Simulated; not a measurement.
Run report: AlAs, single-point calculation

System: AlAs (2 atoms in the cell).
Method: DFT PBE, scalar-relativistic, plane waves, PAW, no spin polarisation.

The structure derives from an entry of the Crystallography Open Database. Figures and captions count atoms from 1; the log counts them from 0 in places.

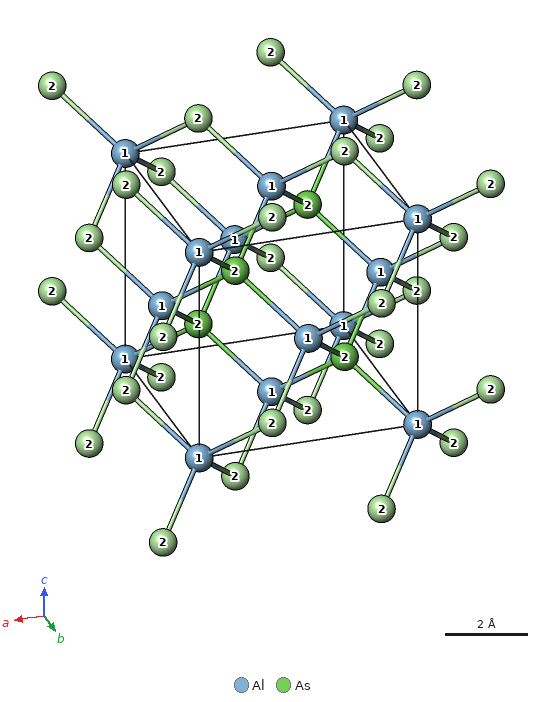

*The structure (ball-and-stick view of the cell 4 times as large as that of the calculation, set on its symmetry axes, seen at an oblique angle; neighbours outside the cell are drawn fainter; atoms are numbered from 1 in the order of the input).*

**Input file**
```yaml
crystal:
  lattice:
    - [0.0, 2.8304, 2.8304]
    - [2.8304, 0.0, 2.8304]
    - [2.8304, 2.8304, 0.0]
  atoms:
    - { symbol: Al, position: [0.0, 0.0, 0.0] }
    - { symbol: As, position: [0.25, 0.25, 0.25] }
basis:
  ecutwfc: 420
  ecutrho_ratio: 4
kpoints:
  mp_grid: { grid: [14, 14, 14] }
hamiltonian:
  xc: pbe
scf:
  occupations: { method: gaussian, width: 0.05 }
output:
  forces: true
  stress: true
  eigenvalues: true
```

Run on 4 threads of AMD EPYC (Zen 3), 189 GiB of memory available, shared host.

Command:
```bash
dft run input.yaml --threads 4 --pin off --max-ram 10240MiB --backend cpu --events-out ev --progress --plain --runs-dir out
```

**What the program printed**
```
Engine: dft, x86_64-unknown-linux-gnu
Pseudopotentials: kind: paw
Pseudopotential: Al, paw, valence charge 3, recommended cutoff 420 eV (normal), Al.paw
Pseudopotential: As, paw, valence charge 15, recommended cutoff 420 eV (normal), As.paw
Functional definition: PBE
  parameter kappa = 0.804
  parameter beta = 0.06672455060314922
  exchange = pbe_x(kappa = kappa, mu = beta*pi^2/3)
  correlation = pbe_c(beta = beta)
Crystal: 2 atoms, lattice volume = 45.350 Å³
Basis set: ecut = 420 eV, 893 PW (Γ), exchange–correlation on 54×54×54 points (8 copies of the dense FFT grid, shifted against one another)
Bands: 13, of which v1, the nominal top of the filled ones, is band 9 counted from 1 (8 counted from 0)
Symmetry: 24 space group operations
Space group: F-43m (ITA 216), of the structure as read, at distance tolerance 3.6e-5 Å
k-points: 104 of 2744 (time reversal used)
Non-local potential: Al, projectors of the file, l = 0: 2, l = 1: 2, l = 2: 1
Non-local potential: As, projectors of the file, l = 0: 2, l = 1: 2, l = 2: 3, l = 3: 1
PAW form: soft (Blöchl's): semilocal exchange-correlation on the pseudo side does not see the compensation charge
PAW one-centre angular grid: Al, 110 points (default); XC on 64 Gauss nodes
PAW one-centre angular grid: As, 590 points (default); XC on 64 Gauss nodes
Initial density: superposition of atomic densities (neutral atoms: chi_scale 0, normalization atom), corrected by the library's trained network
Initial wavefunctions: pseudopotential atomic-orbital guess
Functional: x = pbe(κ = 0.804, μ = 0.2195149727645171), c = pbe(β = 0.06672455060314922)
SCF iter   1: F=—  HF=-5394.604074 eV  |F-HF|=—  |Δ(HF+E_count)|=         —  Δρ=1.70e-3  dr2=2.43e-3  ethr=1.77e-3  ⟨swp⟩=5.5  Hψ=8176  notcnv=0
preconditioner: auto → none  [insulator: Δε(μ)=1.420 eV  Ē_g=9.905 eV  σ=0.050 eV  W_gap=1.00  n_scr=14 (ndim 8)  ℏωp=15.6 eV  f_vac=0.006  D(μ)=0.00/eV (n_scr^D=0)  ε∞_Penn≈3.5]
SCF iter   2: F=—  HF=-5394.603190 eV  |F-HF|=—  |Δ(HF+E_count)|=   8.84e-4  Δρ=5.12e-4  dr2=1.13e-4  ethr=1.35e-5  ⟨swp⟩=1.8  Hψ=2403  notcnv=0
SCF iter   3: F=—  HF=-5394.603232 eV  |F-HF|=—  |Δ(HF+E_count)|=   4.25e-5  Δρ=2.09e-4  dr2=1.39e-5  ethr=6.26e-7  ⟨swp⟩=1.8  Hψ=1566  notcnv=0
SCF iter   4: F=—  HF=-5394.603202 eV  |F-HF|=—  |Δ(HF+E_count)|=   3.07e-5  Δρ=2.38e-5  dr2=1.30e-7  ethr=7.73e-8  ⟨swp⟩=2.0  Hψ=1763  notcnv=0
iter 5 did not close the SCF: its close was put off for the readings that it lacked (scf_convergence_deferred on its scf_iter line)
SCF iter   5: F=-5394.603202 eV  HF=-5394.603202 eV  |F-HF|=1.41e-9  |Δ(HF+E_count)|=   2.02e-7  Δρ=1.50e-6  dr2=6.78e-10  ethr=7.21e-10  ⟨swp⟩=2.0  Hψ=1768  notcnv=0
SCF iter   6: F=-5394.603202 eV  HF=-5394.603202 eV  |F-HF|=8.19e-12  |Δ(HF+E_count)|=   1.62e-9  Δρ=1.82e-7  dr2=1.37e-11  ethr=3.77e-12  ⟨swp⟩=1.7  Hψ=3719  notcnv=0
SCF 1 converged in 6 iterations: F = -5394.603202 eV  dr2 = 1.37e-11
  greatest PAW one-centre occupation: 0.999 electrons in one spin orbital (limit 2), on the As atom at site 1 (counted from 0), in its partial waves of l = 2
SCF converged after 6 iterations
Free energy (F): -5394.603202 eV
Harris-Foulkes:  -5394.603202 eV  (|F-HF|=8.19e-12)
Internal energy: -5394.603202 eV  (E = F + TS)
E sigma→0 (E₀):  -5394.603202 eV
Fermi energy:    7.088694 eV
--- Per-component energies (eV) ---
  E_band       = -266.344872
  E_kinetic    = 126.803855
  E_local      = -2113.558803  (includes V_loc(G=0)·N_el)
  E_nonlocal   = -659.938638
  E_hartree    = 1130.606896
  E_xc         = -119.113291
  E_vxc        = -108.458538  (∫ρ·V_xc dr)
  E_paw        = -2303.067168  (= ΣΔE_a)
  E_vpaw       = 227.593278  (= ΣTr[D̂ρ^β])
  E_aug_tail   = 0.000006  (compensation charges beyond the density's cutoff)
  E_ewald      = -1456.336059
  E_smearing   = -0.000000  (= −TS)
  E_closure    = 0.000000  (closes the sum)
  Σ components = -5394.603202   (vs F -5394.603202, Δ=0.00e0)
--- Forces (eV/Å), atoms counted from 1 ---
  atom   1  Al     0.00000000     0.00000000     0.00000000
  atom   2  As    -0.00000000    -0.00000000    -0.00000000
  max |Σ_I F_I| component: 1.75e-16 eV/Å
--- Stress (GPa, compression-positive) ---
        2.588421      -0.000000      -0.000000
        0.000000       2.588421       0.000000
        0.000000       0.000000       2.588421
  P = ⅓ Tr σ = 2.5884 GPa (25.884 kbar)
--- Band table (eV; the first three rows and the last of 104) ---
  k-point 0: bands = ["-28.0032", "-28.0032", "-28.0032", "-27.9926", "-27.9926", "-5.4976", "6.3660", "6.3660", "6.3660", "8.4202", "10.6703", "10.6703", "10.6703"]
  k-point 1: bands = ["-28.0032", "-28.0032", "-28.0032", "-27.9926", "-27.9926", "-5.4472", "5.7572", "6.3093", "6.3093", "8.8522", "10.7428", "10.7729", "10.7729"]
  k-point 2: bands = ["-28.0032", "-28.0031", "-28.0031", "-27.9926", "-27.9926", "-5.2993", "4.6568", "6.1639", "6.1639", "9.1997", "11.0185", "11.0185", "11.2638"]
  k-point 103: bands = ["-28.0031", "-28.0023", "-28.0013", "-27.9928", "-27.9921", "-3.5041", "1.2681", "3.2460", "3.5786", "10.3531", "11.4219", "12.4733", "13.0735"]
```

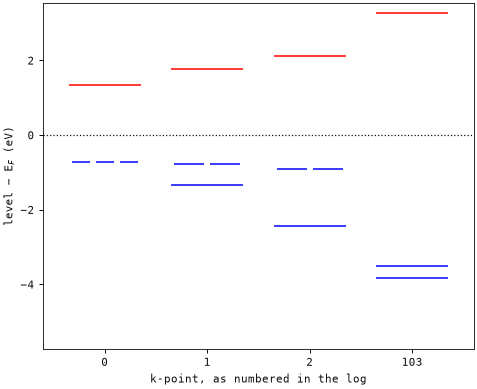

*Kohn–Sham levels near the Fermi level (dotted) at the few k-points that the log prints; levels within 0.02 eV of each other stand side by side.*

Among these points the highest filled and lowest empty levels are 2.05 eV apart; the gap on the full mesh, 1.45 eV, has an edge at a point that isn't printed.

**Summary**

| quantity | value |
| --- | --- |
| outcome | converged |
| space group (tolerance 0.01 Å) | F-43m (216) |
| electrons treated | 18 |
| free energy | −5394.6032 eV |
| Fermi energy | 7.089 eV |
| gap on the k-point mesh | 1.45 eV |
| pressure | 2.59 GPa |
| largest force (length of the vector) | under 0.001 eV/Å |
| wall time | 5.7 s (CPU time 11 s) |
| peak memory | 0.4 GiB |
